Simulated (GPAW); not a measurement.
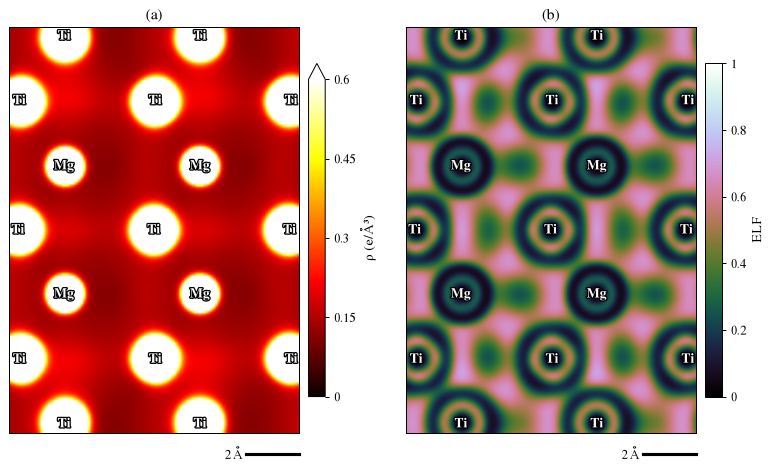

Figure. MgTi$_{2}$. (a) valence pseudo-density; (b) ELF on the (100) plane of the conventional cell.

Space group R32; a structure from a database of computed crystals, not necessarily the ambient phase; computed pressure about −3 GPa in this cell.

Computed with GPAW, Kohn-Sham DFT of a periodic cell, PBEsol, PAW data sets made by gpaw-setup for the functional.

In a PAW calculation such maps are meaningful between the atoms, not at the nuclei.

**Interpret the plot.**

- The plane passes through Ti and Mg nuclei.
- Mg–Ti (2.99 Å): ρ is about 0.14 e/Å³ halfway; the ELF is about 0.30 at the midpoint.
- Between the atoms the lowest density in this plane is 0.11 e/Å³.
- The ELF has a maximum of about 0.70 in the space between the atoms, 1.8 Å from four Ti atoms, on no atom or two-centre bond.
- The features right at Ti lie inside the PAW spheres, where the map follows smoothed inner orbitals and isn't to be read closely.

The PBEsol single point behind this (6 atoms in its input) took 5.8 min of wall time on one thread of Arm Neoverse V1. The host was shared, so the time is rough.
